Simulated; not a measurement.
# CdS (Greenockite, P6_3mc): ε∞ across the axis, mean against volume, fitted and tested on a withheld row

The database entry behind the starting cell differs from later determinations by our own check (about 0.35 % long), so it need not match the best structure at ambient conditions.

System: CdS (Greenockite, P6_3mc), 2 S and 2 Cd in the cell. From the study “Phonons of CdS (Greenockite, P6_3mc) against volume”.

Method: DFT LDA, scalar-relativistic, plane waves, PAW; PAW set soft_1. Settings shared by all rows: cutoff 420 eV. The PAW files were made for PBE; the program adapts parts of them to the functional of the run, but their partial waves stay those of PBE, an approximation that was not tested in this session. Only the zone centre was solved, so an instability at another wavevector cannot show here.

Each row is one cell with its response, relaxed at fixed volume as far as symmetry leaves anything free; energies are extrapolated to zero smearing, and E0 is that at rest; the axis is the Cartesian z axis of the cell; shape and atoms are relaxed in each cell where symmetry leaves them free.

Computed values, one withheld:

```
volume (Å³/atom)  ε∞ across the axis, mean
          21.469                    6.2928
          21.946                    6.3050
          22.423                         ?
            22.9                    6.3457
          23.377                    6.3746
          23.616                    6.3913
          23.854                    6.4102
          24.331                    6.4494
          24.808                    6.4958
          25.286                    6.5492
```

Q: Choose a law, fit it, and give the withheld ε∞ across the axis, mean (volume = 22.423 Å³/atom).

**Law.** No simple law fixes how ε∞ follows the volume; over a few percent its logarithm is smooth, so a cubic in u = ln(V/23.616) is fitted. In symbols, ln ε∞ = c0 + c1 u + c2 u² + c3 u³.

**Fit.** Least squares on 9 rows gives c0 = 1.85494, c1 = 0.268655, c2 = 1.20783 and c3 = 1.06309.

```csv
volume (Å³/atom),ln ε∞,computed,fit,computed − fit
21.469,1.8394,6.2928,6.29267,0.00013
21.946,1.8413,6.3050,6.30482,0.00018
22.9,1.8478,6.3457,6.34573,-0.00003
23.377,1.8523,6.3746,6.37466,-0.00006
23.616,1.8549,6.3913,6.39131,-0.00001
23.854,1.8579,6.4102,6.40934,0.00086
24.331,1.8640,6.4494,6.44984,-0.00044
24.808,1.8712,6.4958,6.49625,-0.00045
25.286,1.8793,6.5492,6.54875,0.00045
```

At u = 0 the slope d ln ε∞ / d ln V is 0.269, so ε∞ rises as the cell expands.

**Prediction.** At volume = 22.423 Å³/atom, the fit gives ln ε∞ = 1.8441, so the law predicts 6.32248. The computed value is 6.3226, 0.00012 above the prediction (under 0.1 % of it). The row lies between fitted rows, so this is an interpolation.

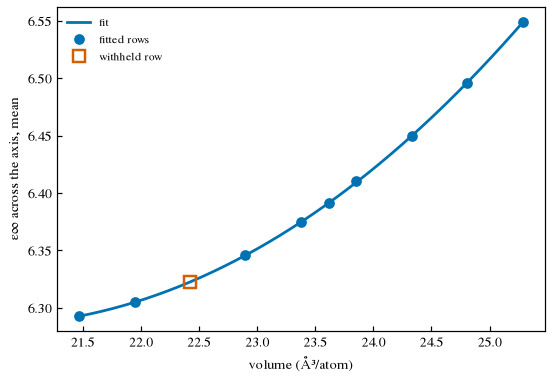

The rows, the fitted law and the withheld row.

Wall times in the study that this comes from, which may hold more runs than are used here (LDA, CdS, 4 atoms, cutoff 420 eV), all on 4 threads of Intel Xeon 6975P-C (Granite Rapids), shared host:

| run | k-mesh | runs | wall time |
| --- | --- | --- | --- |
| cell relaxation | 9×9×4 | 1 | 5.4 s |
| cell relaxation | 15×15×8 | 10 | 8.6 to 21 s each |
| DFPT phonons and Raman tensors | 15×15×8 | 1 | 9.5 min |
| DFPT phonons | 15×15×8 | 9 | 2.9 to 3.7 min each |

[Logs are printed without paths, hosts, clocks, repeated set-up lines and the standing remarks that a program may print on its own settings, such as how far it seeks lower states.]

[Hosts, paths, dates, database ids (printed as entryN), source tags and the programs' standing remarks are cut or masked in the printed files.]
